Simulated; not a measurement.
**AlAu2: structure types compared**

Aim: relax 2 candidate structures of AlAu2 by the same steps and rank them by energy.

Program: an electronic-structure code. Level of theory: DFT PBE, scalar-relativistic, plane waves, PAW. These are calculated values, not measurements.

1 further run of the same task is left out (it didn't finish).

### Step 1. The starting structure

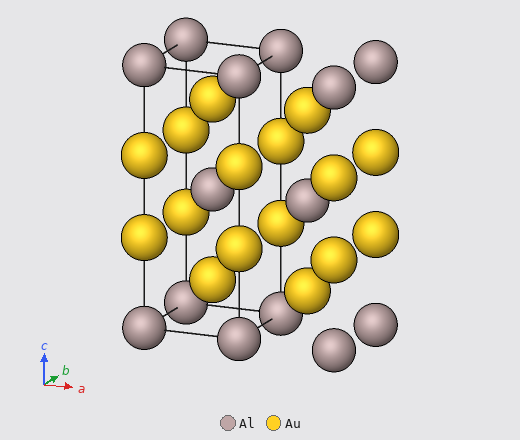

The starting structure, seen slightly off an axis (aluminium light grey, gold amber). 2×1×1 cells are drawn. Atoms on the faces are drawn again on the opposite ones. The cell drawn here is the conventional one.

As a file:

```
CELL_PARAMETERS angstrom
-1.67151 1.67151 4.39908
1.67151 -1.67151 4.39908
1.67151 1.67151 -4.39908
ATOMIC_POSITIONS crystal
Al 0.00000 0.00000 0.00000
Au 0.65627 0.65627 0.00000
Au 0.34373 0.34373 0.00000
```

This is candidate A: structure listed in a database for this formula (I4/mmm, No. 139).

### Step 2. Quick check of gap, pressure and forces (candidate A)

input.yaml reads:

```yaml
crystal:
  lattice:
    - [-1.671514475, 1.671514475, 4.39907524]
    - [1.671514475, -1.671514475, 4.39907524]
    - [1.671514475, 1.671514475, -4.39907524]
  atoms:
    - { symbol: Al, position: [0.0, 0.0, 0.0] }
    - { symbol: Au, position: [0.6562728, 0.6562728, 0.0] }
    - { symbol: Au, position: [0.3437272, 0.3437272, 0.0] }
basis:
  ecutwfc: 420
kpoints:
  mp_grid: { grid: [8, 8, 8] }
hamiltonian:
  xc: pbe
scf:
  occupations: { method: gaussian, width: 0.1 }
  lower_state_search: "off"
output:
  forces: true
  stress: true
  eigenvalues: true
```

Started as:

```
> dft run input.yaml --threads 1 --pin off --max-ram 2560MiB --backend cpu --events-out ev --progress --plain --runs-dir out
```

Output (excerpt; [...] marks lines left out):

```text
Warning: RAYON_NUM_THREADS=1 ignored (pool sized by the plan → 1); use --threads N
[...]
Pseudopotentials: kind: paw
Pseudopotential: Al, paw, valence charge 3, recommended cutoff 420 eV (normal), Al.paw
Pseudopotential: Au, paw, valence charge 19, recommended cutoff 420 eV (normal), Au.paw
Functional definition: PBE
[...]
Crystal: 3 atoms, lattice volume = 49.163 Å³
Basis set: ecut = 420 eV, 987 PW (Γ), FFT grids on a1+a3, a2+a3, a3, exchange–correlation on 48×48×72 points (8 copies of the dense FFT grid, shifted against one another)
Bands: 25, of which v1, the nominal top of the filled ones, is band 21 counted from 1 (20 counted from 0)
Symmetry: 16 space group operations
[...]
SCF iter   6: F=-26837.077847 eV  HF=-26837.077847 eV  |F-HF|=1.24e-9  |Δ(HF+E_count)|=   4.12e-8  Δρ=4.45e-6  dr2=1.08e-8  ethr=2.44e-10  ⟨swp⟩=6.5  Hψ=6006  notcnv=0
[...]
SCF converged after 6 iterations
Free energy (F): -26837.077847 eV
[...]
E sigma→0 (E₀):  -26837.075351 eV
Entropy (-TS):   -0.004992 eV (-1.664 meV/atom)
Fermi energy:    17.430526 eV
[...]
--- Forces (eV/Å), atoms counted from 1 ---
  atom   1  Al    -0.00000000    -0.00000000     0.00000000
  atom   2  Au     0.00000000     0.00000000     0.02067956
  atom   3  Au    -0.00000000    -0.00000000    -0.02067956
[...]
--- Stress (GPa, compression-positive) ---
        3.351335       0.000000      -0.000000
        0.000000       3.351335      -0.000000
       -0.000000      -0.000000       4.967174
  P = ⅓ Tr σ = 3.8899 GPa (38.899 kbar)
--- Band table (eV; the first three rows and the last of 59) ---
[... band rows left out ...]
[...]
```

Run time: 3.3 s. Hardware: 1 thread of Intel Xeon Platinum 8375C at 2.90GHz (Ice Lake), shared host; peak memory 0.4 GiB.

From the probe: pressure 3.9 GPa, largest force 0.02 eV/Å, gap on this mesh none (metal). By this gap the next run takes a mesh of 20×20×20.

### Step 3. Relaxing cell and atoms (candidate A)

input.yaml, as its differences from that of step 2:

```diff
@@ -12,3 +12,3 @@
 kpoints:
-  mp_grid: { grid: [8, 8, 8] }
+  mp_grid: { grid: [20, 20, 20] }
 hamiltonian:
@@ -17,3 +17,2 @@
   occupations: { method: gaussian, width: 0.1 }
-  lower_state_search: "off"
 output:
@@ -22 +21,10 @@
   eigenvalues: true
+  write_density: true
+  write_potential: true
+  elf: true
+  volumetric_format: npy
+relax:
+  adjacent_minimum: "off"
+  f_tol: 0.01
+  max_steps: 80
+  cell: { stress_tol: 0.05 }
```

Started as:

```
> dft run input.yaml --threads 1 --pin off --max-ram 2560MiB --backend cpu --events-out ev --progress --plain --runs-dir out
```

Output:

```text
Warning: RAYON_NUM_THREADS=1 ignored (pool sized by the plan → 1); use --threads N
Engine: dft, x86_64-unknown-linux-gnu
[... 4 set-up lines as earlier in the session ...]
  parameter kappa = 0.804
  parameter beta = 0.06672455060314922
  exchange = pbe_x(kappa = kappa, mu = beta*pi^2/3)
  correlation = pbe_c(beta = beta)
Crystal: 3 atoms, lattice volume = 49.163 Å³
Basis set: ecut = 420 eV, 987 PW (Γ), exchange–correlation on 72×72×72 points (8 copies of the dense FFT grid, shifted against one another)
Bands: 25, of which v1, the nominal top of the filled ones, is band 21 counted from 1 (20 counted from 0)
[... 1 set-up line as earlier in the session ...]
Space group: I4/mmm (ITA 139), of the structure as read, at distance tolerance 3.7e-5 Å
k-points: 641 of 8000
Non-local potential: Al, projectors of the file, l = 0: 2, l = 1: 2, l = 2: 1
Non-local potential: Au, projectors of the file, l = 0: 3, l = 1: 2, l = 2: 2, l = 3: 1
PAW form: soft (Blöchl's): semilocal exchange-correlation on the pseudo side does not see the compensation charge
PAW one-centre angular grid: Al, 110 points (default); XC on 64 Gauss nodes
PAW one-centre angular grid: Au, 590 points (default); XC on 64 Gauss nodes
Initial density: superposition of atomic densities (neutral atoms: chi_scale 0, normalization atom), corrected by the library's trained network
Initial wavefunctions: pseudopotential atomic-orbital guess
Functional: x = pbe(κ = 0.804, μ = 0.2195149727645171), c = pbe(β = 0.06672455060314922)
SCF iter   1: F=—  HF=-26837.095800 eV  |F-HF|=—  |Δ(HF+E_count)|=         —  Δρ=4.14e-3  dr2=1.26e-2  ethr=1.77e-3  ⟨swp⟩=5.1  Hψ=60867  notcnv=0
preconditioner: auto → Kerker (q_TF=auto, 2.647 Å⁻¹)  [metal: Δε(μ)=0.009 eV  Ē_g=9.443 eV  σ=0.100 eV  W_gap=0.05  n_scr=10 (ndim 8)  ℏωp=26.5 eV  f_vac=0.000  D(μ)=0.76/eV (n_scr^D=2)]
SCF iter   2: F=—  HF=-26837.094593 eV  |F-HF|=—  |Δ(HF+E_count)|=   1.21e-3  Δρ=1.95e-3  dr2=2.68e-3  ethr=3.07e-5  ⟨swp⟩=1.9  Hψ=24887  notcnv=0
SCF iter   3: F=—  HF=-26837.094177 eV  |F-HF|=—  |Δ(HF+E_count)|=   4.16e-4  Δρ=6.36e-4  dr2=2.57e-4  ethr=6.55e-6  ⟨swp⟩=2.5  Hψ=22676  notcnv=0
SCF iter   4: F=—  HF=-26837.094127 eV  |F-HF|=—  |Δ(HF+E_count)|=   5.01e-5  Δρ=1.14e-4  dr2=8.06e-6  ethr=6.28e-7  ⟨swp⟩=2.5  Hψ=26051  notcnv=0
SCF iter   5: F=—  HF=-26837.094129 eV  |F-HF|=—  |Δ(HF+E_count)|=   2.18e-6  Δρ=3.00e-5  dr2=4.89e-7  ethr=1.96e-8  ⟨swp⟩=2.1  Hψ=23134  notcnv=0
SCF iter   6: F=-26837.094129 eV  HF=-26837.094129 eV  |F-HF|=5.72e-9  |Δ(HF+E_count)|=   7.48e-8  Δρ=5.37e-6  dr2=1.77e-8  ethr=2.44e-10  ⟨swp⟩=9.8  Hψ=105238  notcnv=0
SCF 1 converged in 6 iterations: F = -26837.094129 eV  dr2 = 1.77e-8
relax step   1: F+E_penalty+E_count = -26837.09412880 eV  Δ(F+E_penalty+E_count) = +0.000e0 eV  max|allowed force component| = 1.615e-2 eV/Å  Δτ_max = 0.0000 Å  P = +3.988 GPa  Ω = 49.163 Å³  (6 SCF iters, dr2 threshold 1.00e-7 eV, accepted)
Crystal: 3 atoms, lattice volume = 52.229 Å³
Basis set: ecut = 420 eV, 1031 PW (Γ), exchange–correlation on 72×72×72 points (8 copies of the dense FFT grid, shifted against one another)
Initial density: handed on by an earlier stage of this run
Initial wavefunctions: those handed on with the density
iter 1 solved again at ethr=1.18e-4 eV; its pass at ethr=3.10e-3 eV (dr2=4.83e-2 eV) is discarded
SCF iter   1: F=—  HF=-26837.099420 eV  |F-HF|=—  |Δ(HF+E_count)|=         —  Δρ=7.02e-3  dr2=4.97e-2  ethr=1.18e-4  ⟨swp⟩=1.0  Hψ=80256  notcnv=0
preconditioner: auto → Kerker (q_TF=auto, 2.620 Å⁻¹)  [metal: Δε(μ)=0.019 eV  Ē_g=9.007 eV  σ=0.100 eV  W_gap=0.11  n_scr=14 (ndim 8)  ℏωp=25.7 eV  f_vac=0.000  D(μ)=0.76/eV (n_scr^D=2)]
SCF iter   2: F=—  HF=-26837.089316 eV  |F-HF|=—  |Δ(HF+E_count)|=   1.01e-2  Δρ=3.50e-3  dr2=1.30e-2  ethr=1.18e-4  ⟨swp⟩=1.0  Hψ=16027  notcnv=0
SCF iter   3: F=—  HF=-26837.086381 eV  |F-HF|=—  |Δ(HF+E_count)|=   2.94e-3  Δρ=8.98e-4  dr2=6.53e-4  ethr=3.18e-5  ⟨swp⟩=2.1  Hψ=22273  notcnv=0
SCF iter   4: F=—  HF=-26837.086263 eV  |F-HF|=—  |Δ(HF+E_count)|=   1.19e-4  Δρ=1.86e-4  dr2=4.10e-5  ethr=1.59e-6  ⟨swp⟩=2.2  Hψ=24680  notcnv=0
SCF iter   5: F=—  HF=-26837.086244 eV  |F-HF|=—  |Δ(HF+E_count)|=   1.86e-5  Δρ=5.41e-5  dr2=1.50e-6  ethr=9.99e-8  ⟨swp⟩=2.3  Hψ=23446  notcnv=0
SCF iter   6: F=-26837.086244 eV  HF=-26837.086244 eV  |F-HF|=5.12e-8  |Δ(HF+E_count)|=   8.58e-8  Δρ=1.26e-5  dr2=8.67e-8  ethr=7.32e-10  ⟨swp⟩=9.2  Hψ=109518  notcnv=0
SCF 2 converged in 6 iterations: F = -26837.086244 eV  dr2 = 8.67e-8
relax step   2: F+E_penalty+E_count = -26837.08624391 eV  Δ(F+E_penalty+E_count) = +7.885e-3 eV  max|allowed force component| = 1.428e-1 eV/Å  Δτ_max = 0.0200 Å  P = -3.853 GPa  Ω = 52.229 Å³  energy of the carried Pulay correction = -1.235e-3 eV  (6 SCF iters, dr2 threshold 3.00e-7 eV, rejected (line search))
Crystal: 3 atoms, lattice volume = 50.563 Å³
iter 1 solved again at ethr=3.56e-5 eV; its pass at ethr=3.10e-3 eV (dr2=1.46e-2 eV) is discarded
SCF iter   1: F=—  HF=-26837.113909 eV  |F-HF|=—  |Δ(HF+E_count)|=         —  Δρ=3.80e-3  dr2=1.32e-2  ethr=3.56e-5  ⟨swp⟩=1.0  Hψ=78638  notcnv=0
preconditioner: auto → Kerker (q_TF=auto, 2.635 Å⁻¹)  [metal: Δε(μ)=0.005 eV  Ē_g=9.137 eV  σ=0.100 eV  W_gap=0.03  n_scr=10 (ndim 8)  ℏωp=26.1 eV  f_vac=0.000  D(μ)=0.79/eV (n_scr^D=2)]
SCF iter   2: F=—  HF=-26837.111227 eV  |F-HF|=—  |Δ(HF+E_count)|=   2.68e-3  Δρ=1.88e-3  dr2=3.35e-3  ethr=3.22e-5  ⟨swp⟩=1.0  Hψ=16027  notcnv=0
SCF iter   3: F=—  HF=-26837.110442 eV  |F-HF|=—  |Δ(HF+E_count)|=   7.85e-4  Δρ=4.52e-4  dr2=1.73e-4  ethr=8.17e-6  ⟨swp⟩=2.1  Hψ=22167  notcnv=0
SCF iter   4: F=—  HF=-26837.110409 eV  |F-HF|=—  |Δ(HF+E_count)|=   3.24e-5  Δρ=1.01e-4  dr2=8.49e-6  ethr=4.22e-7  ⟨swp⟩=2.1  Hψ=24063  notcnv=0
SCF iter   5: F=—  HF=-26837.110411 eV  |F-HF|=—  |Δ(HF+E_count)|=   1.56e-6  Δρ=2.77e-5  dr2=4.49e-7  ethr=2.07e-8  ⟨swp⟩=2.2  Hψ=24169  notcnv=0
SCF iter   6: F=—  HF=-26837.110411 eV  |F-HF|=—  |Δ(HF+E_count)|=   3.61e-7  Δρ=5.35e-6  dr2=1.41e-8  ethr=1.09e-9  ⟨swp⟩=2.2  Hψ=23234  notcnv=0
SCF iter   7: F=—  HF=-26837.110411 eV  |F-HF|=—  |Δ(HF+E_count)|=   1.09e-9  Δρ=1.34e-6  dr2=7.94e-10  ethr=3.43e-11  ⟨swp⟩=2.6  Hψ=28858  notcnv=0
SCF iter   8: F=—  HF=-26837.110411 eV  |F-HF|=—  |Δ(HF+E_count)|=  9.82e-11  Δρ=2.77e-7  dr2=4.45e-11  ethr=1.94e-12  ⟨swp⟩=2.2  Hψ=22826  notcnv=0
SCF iter   9: F=-26837.110411 eV  HF=-26837.110411 eV  |F-HF|=0.00e0  |Δ(HF+E_count)|=  1.09e-11  Δρ=5.34e-8  dr2=9.98e-13  ethr=1.00e-12  ⟨swp⟩=5.2  Hψ=66178  notcnv=0
SCF 3 converged in 9 iterations: F = -26837.110411 eV  dr2 = 9.98e-13
relax step   3: F+E_penalty+E_count = -26837.11041059 eV  Δ(F+E_penalty+E_count) = -1.628e-2 eV  max|allowed force component| = 2.427e-2 eV/Å  Δτ_max = 0.0059 Å  P = -0.057 GPa  Ω = 50.563 Å³  energy of the carried Pulay correction = -5.732e-4 eV  (9 SCF iters, accepted)
Crystal: 3 atoms, lattice volume = 50.536 Å³
iter 1 solved again at ethr=3.56e-8 eV; its pass at ethr=3.10e-3 eV (dr2=1.46e-5 eV) is discarded
SCF iter   1: F=—  HF=-26837.110464 eV  |F-HF|=—  |Δ(HF+E_count)|=         —  Δρ=2.07e-4  dr2=1.38e-5  ethr=3.56e-8  ⟨swp⟩=2.4  Hψ=71611  notcnv=0
preconditioner: auto → Kerker (q_TF=auto, 2.635 Å⁻¹)  [metal: Δε(μ)=0.010 eV  Ē_g=9.177 eV  σ=0.100 eV  W_gap=0.06  n_scr=10 (ndim 8)  ℏωp=26.1 eV  f_vac=0.000  D(μ)=0.78/eV (n_scr^D=2)]
SCF iter   2: F=—  HF=-26837.110464 eV  |F-HF|=—  |Δ(HF+E_count)|=   6.34e-7  Δρ=1.12e-4  dr2=4.53e-6  ethr=3.38e-8  ⟨swp⟩=1.0  Hψ=16025  notcnv=0
SCF iter   3: F=-26837.110463 eV  HF=-26837.110463 eV  |F-HF|=1.19e-8  |Δ(HF+E_count)|=   1.19e-6  Δρ=7.86e-6  dr2=3.51e-8  ethr=8.98e-11  ⟨swp⟩=6.6  Hψ=104892  notcnv=0
SCF 4 converged in 3 iterations: F = -26837.110463 eV  dr2 = 3.51e-8
relax step   4: F+E_penalty+E_count = -26837.11046310 eV  Δ(F+E_penalty+E_count) = -5.251e-5 eV  max|allowed force component| = 6.190e-3 eV/Å  Δτ_max = 0.0019 Å  P = -0.010 GPa  Ω = 50.536 Å³  energy of the carried Pulay correction = -5.624e-4 eV  (3 SCF iters, dr2 threshold 3.68e-8 eV, accepted)
Initial wavefunctions: pseudopotential atomic-orbital guess (no wavefunctions were taken with the density)
iter 1 solved again at ethr=1.23e-8 eV; its pass at ethr=3.10e-3 eV (dr2=5.04e-6 eV) is discarded
SCF iter   1: F=—  HF=-26837.110852 eV  |F-HF|=—  |Δ(HF+E_count)|=         —  Δρ=3.45e-4  dr2=1.52e-6  ethr=1.23e-8  ⟨swp⟩=3.5  Hψ=104993  notcnv=0
preconditioner: auto → Kerker (q_TF=auto, 2.635 Å⁻¹)  [metal: Δε(μ)=0.011 eV  Ē_g=9.177 eV  σ=0.100 eV  W_gap=0.06  n_scr=10 (ndim 8)  ℏωp=26.1 eV  f_vac=0.000  D(μ)=0.78/eV (n_scr^D=2)]
SCF iter   2: F=—  HF=-26837.110986 eV  |F-HF|=—  |Δ(HF+E_count)|=   1.34e-4  Δρ=1.75e-4  dr2=3.99e-7  ethr=3.72e-9  ⟨swp⟩=1.0  Hψ=16025  notcnv=0
SCF iter   3: F=—  HF=-26837.111032 eV  |F-HF|=—  |Δ(HF+E_count)|=   4.55e-5  Δρ=3.41e-6  dr2=1.55e-9  ethr=9.73e-10  ⟨swp⟩=1.0  Hψ=16025  notcnv=0
SCF iter   4: F=—  HF=-26837.111032 eV  |F-HF|=—  |Δ(HF+E_count)|=   1.19e-8  Δρ=9.03e-7  dr2=2.75e-10  ethr=3.78e-12  ⟨swp⟩=2.0  Hψ=28988  notcnv=0
SCF iter   5: F=-26837.111032 eV  HF=-26837.111032 eV  |F-HF|=0.00e0  |Δ(HF+E_count)|=  3.27e-10  Δρ=1.96e-7  dr2=2.03e-11  ethr=1.00e-12  ⟨swp⟩=4.8  Hψ=73525  notcnv=0
SCF 5 converged in 5 iterations: F = -26837.111032 eV  dr2 = 2.03e-11
relax step   5: F+E_penalty+E_count = -26837.11103164 eV  Δ(F+E_penalty+E_count) = -5.685e-4 eV  max|allowed force component| = 6.232e-3 eV/Å  Δτ_max = 0.0000 Å  P = -0.007 GPa  Ω = 50.536 Å³  stress off target by 3.25e-2 GPa  SCF on the basis re-selected at this cell (its energy is not comparable with the rows above)  (5 SCF iters)
basis re-selected at this cell: Δ(F+E_penalty+E_count) = -5.685e-4 eV, ΔP = +0.002 GPa vs the last step (what re-selecting the basis moved, of the pressure what is left beyond the Pulay correction that the steps carried, after the strain that the cell walked since its last selection, with what the two solves' SCF thresholds leave and, on support functions, any second-order correction that the steps lacked; it is no measure of the basis error at this ecutwfc). This SCF's stress stands 3.25e-2 GPa from its target on what of the cell is left free (relax.cell.stress_tol is 5.00e-2 GPa) and its largest allowed force component is 6.23e-3 eV/Å (relax.f_tol is 1.00e-2 eV/Å): within both
SCF converged after 5 iterations
Free energy (F): -26837.111032 eV
Harris-Foulkes:  -26837.111032 eV  (|F-HF|=0.00e0)
Internal energy: -26837.107147 eV  (E = F + TS)
E sigma→0 (E₀):  -26837.109089 eV
Entropy (-TS):   -0.003885 eV (-1.295 meV/atom)
Fermi energy:    16.903443 eV
--- Per-component energies (eV) ---
  E_band       = -544.869435
  E_kinetic    = 1231.963040
  E_local      = -4503.381747  (includes V_loc(G=0)·N_el)
  E_nonlocal   = 154.188189
  E_hartree    = 1938.966417
  E_xc         = -497.118247
  E_vxc        = -581.372481  (∫ρ·V_xc dr)
  E_paw        = -19878.694285  (= ΣΔE_a)
  E_vpaw       = -724.202303  (= ΣTr[D̂ρ^β])
  E_aug_tail   = 0.002853  (compensation charges beyond the density's cutoff)
  E_ewald      = -5283.033366
  E_smearing   = -0.003885  (= −TS)
  E_closure    = -0.000000  (closes the sum)
  Σ components = -26837.111032   (vs F -26837.111032, Δ=0.00e0)
--- Forces (eV/Å), atoms counted from 1 ---
  atom   1  Al     0.00000000     0.00000000     0.00000000
  atom   2  Au    -0.00000000    -0.00000000    -0.00623238
  atom   3  Au    -0.00000000     0.00000000     0.00623238
  max |Σ_I F_I| component: 2.08e-17 eV/Å
--- Stress (GPa, compression-positive) ---
        0.005071       0.000000       0.000000
        0.000000       0.005071       0.000000
        0.000000       0.000000      -0.032459
  P = ⅓ Tr σ = -0.0074 GPa (-0.074 kbar)
--- Band table (eV; the first three rows and the last of 641) ---
  k-point 0: bands = ["-89.2755", "-89.2651", "-40.7923", "-40.7105", "-40.7105", "-40.6623", "-40.6623", "-40.6463", "6.1712", "10.3150", "10.7523", "11.6008", "11.8876", "11.9582", "12.1360", "12.1360", "12.2082", "12.2082", "13.4141", "15.6713", "17.8188", "22.5265", "22.5265", "23.5582", "23.5582"]
  k-point 1: bands = ["-89.2754", "-89.2651", "-40.7921", "-40.7111", "-40.7103", "-40.6638", "-40.6625", "-40.6459", "6.2476", "10.3630", "10.7780", "11.5602", "11.7516", "11.7936", "12.1918", "12.2054", "12.2384", "12.2737", "13.4101", "15.8251", "17.8613", "21.8012", "22.1592", "22.8522", "23.4094"]
  k-point 2: bands = ["-89.2751", "-89.2653", "-40.7913", "-40.7128", "-40.7096", "-40.6682", "-40.6630", "-40.6449", "6.4736", "10.5046", "10.8525", "11.3228", "11.5484", "11.7145", "12.1305", "12.2003", "12.2816", "12.4812", "13.4090", "16.2494", "17.9901", "20.7490", "21.5207", "21.8249", "22.9868"]
  k-point 640: bands = ["-89.2718", "-89.2687", "-40.7374", "-40.7186", "-40.7186", "-40.7018", "-40.6543", "-40.6543", "7.9712", "8.5988", "10.3192", "10.3968", "11.3246", "11.3246", "12.1262", "12.3736", "13.2010", "13.4805", "13.4805", "14.0830", "19.6750", "19.6750", "23.3176", "23.6909", "23.9600"]
--- Relaxed structure (4 steps of the walk, 3 accepted, 1 SCFs on fresh bases) ---
  F+E_penalty+E_count = -26837.11103164 eV   max|allowed force component| = 6.232e-3 eV/Å   (the final SCF, on the basis selected at the relaxed cell)
  cell:  # Å, volume = 50.5361 Å³
    - [-1.683898770325849, 1.683898770325849, 4.455639066651171]
    - [1.683898770325849, -1.683898770325849, 4.455639066651171]
    - [1.683898770325849, 1.683898770325849, -4.455639066651171]
  atoms:
    - { symbol: Al, position: [-9.772738278682795e-36, -9.979025260577585e-36, -1.9409729660100692e-35] }
    - { symbol: Au, position: [0.655822789916297, 0.655822789916297, -2.3946585499038975e-34] }
    - { symbol: Au, position: [0.3441772100837029, 0.3441772100837029, -1.4027641662629181e-34] }
```

It took 3.7 min on 1 thread of Intel Xeon Platinum 8375C at 2.90GHz (Ice Lake), shared host; peak memory 0.91 GiB.

The steps of the relaxation:

```
step  E - E(step 1) (eV/cell)  largest force component (eV/Å)  pressure (GPa)  volume (Å³)
   1                   0.0000                          0.0162            3.99        49.16
   2                   0.0079                          0.1428           -3.85        52.23
   3                  -0.0163                          0.0243           -0.06        50.56
   4                  -0.0163                          0.0062           -0.01        50.54
   5                  -0.0169                          0.0062           -0.01        50.54
```

Step 1 is the start. Step 5 repeats the geometry before it on a plane-wave basis chosen anew for that cell, so its energy need not be comparable with the rows above. Step 2 was tried and not accepted.

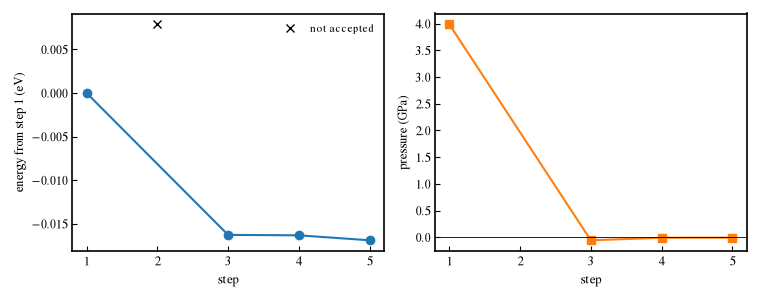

Energy and pressure along the relaxation.

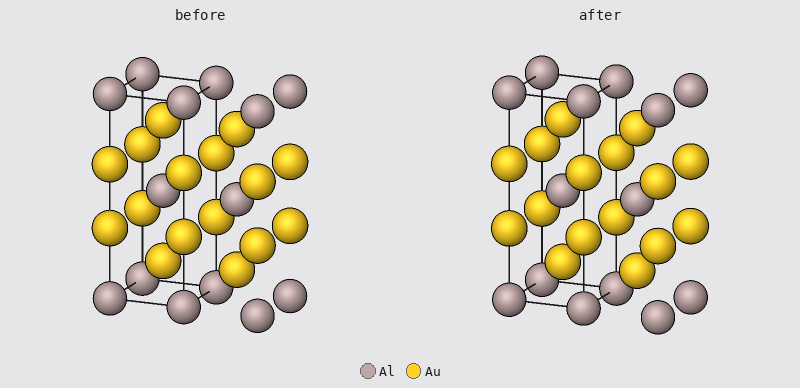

The structure before (left) and after (right) the relaxation, drawn at the same scale. The change is too small to see at this scale.

Lengths and angles in the start's conventional setting:

|  | before | after | change |
| --- | --- | --- | --- |
| a (Å) | 3.343 | 3.368 | +0.7 % |
| b (Å) | 3.343 | 3.368 | +0.7 % |
| c (Å) | 8.798 | 8.911 | +1.3 % |
| volume (Å³/atom) | 16.39 | 16.85 | +2.8 % |
| shortest distance (Å) | 2.735 | 2.757 | +0.8 % |
| space group (0.01 Å) | I4/mmm | I4/mmm | same |

Forces and stress were held to the start's 16 operations: a distortion of lower symmetry was not tested.

The maps below are laid out on this run's own conventional cell (a, b, c = 3.368, 3.368, 8.911 Å).

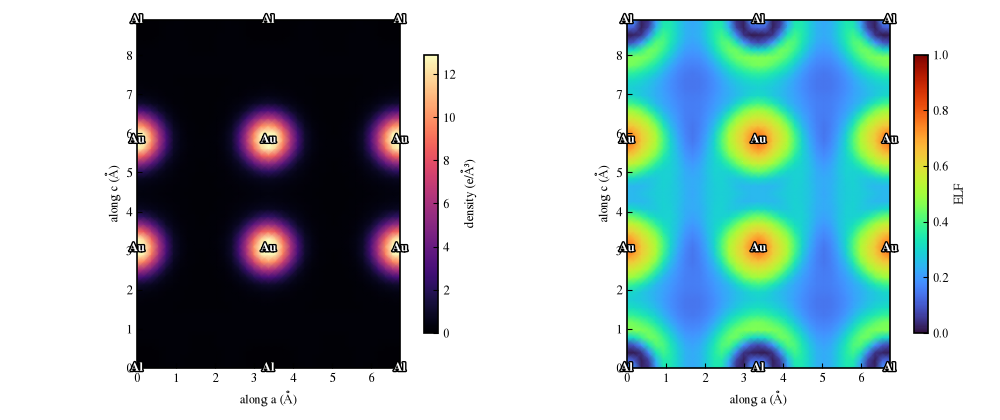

Density (left) and ELF (right) in a lattice plane of the grid's cell (edges 3.37 and 8.91 Å, at 0.000 of the third edge), which holds Al and Au. Only atoms in the plane are labelled; the density scale stops at 12.90 e/Å³. Both are smooth fields of the valence electrons: close to the nuclei they are not physical.

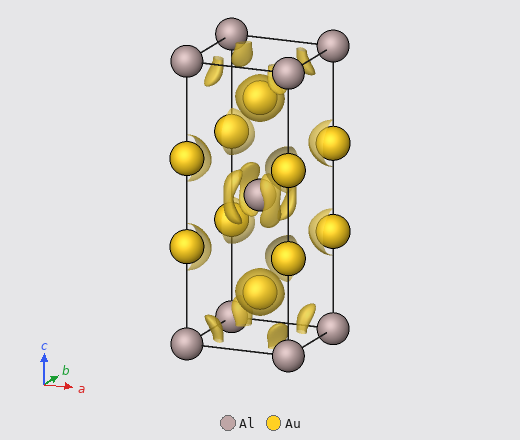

Surface of ELF = 0.50, drawn in one cell.

The highest ELF values outside the cores: 0.56 on the Al–Au line, 1.0 Å from Al.

[end of part 1 of 3]
